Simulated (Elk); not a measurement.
# How much light CsI reflects

CsI in the cubic space group Pm3̄m, with a = 4.567 Å. The response was computed with PBEsol in Elk, from independent transitions between the bands, on a mesh of 10 × 10 × 10 k-points, with Lorentzian lines of 0.20 eV full width, widened afterwards by a Gaussian of 0.41 eV to dampen the ripples of the k-mesh. The curve follows from the dielectric function.

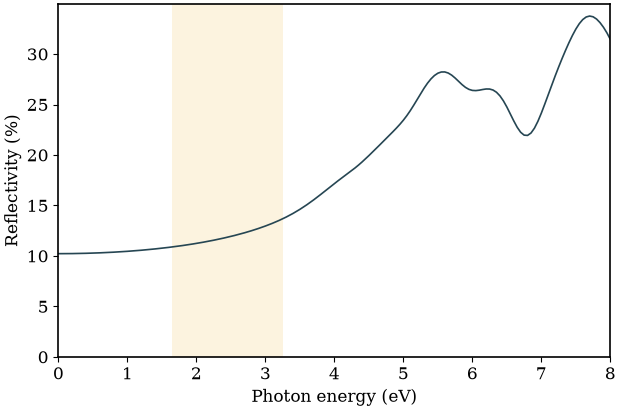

At normal incidence a surface in air reflects 11.2 % of light of 2.0 eV. In the range shown reflectivity peaks at 7.7 eV with 34 %. Visible light is shaded. All of it lies below the calculated gap, so a perfect crystal would be colourless at this level.

Weak waves in the curves can still stem from the k-mesh. Excitons, which would raise the index near the gap, are left out. Local fields are left out too. Since PBEsol tends to underestimate gaps, a measured index is probably lower. Spin–orbit coupling, sizeable for I, isn't included.

Wall times in the study that this comes from, which may hold more runs than are used here (Elk, PBEsol, LAPW, CsI, 2 atoms, k-mesh 10×10×10), all on 4 threads of Arm Neoverse V2, shared host:

| run | wall time |
| --- | --- |
| SCF | 8.9 s |
| independent-particle spectrum | 1.4 s |

Each time is that of one step. Some steps read the files of earlier runs, which need not all be listed here.
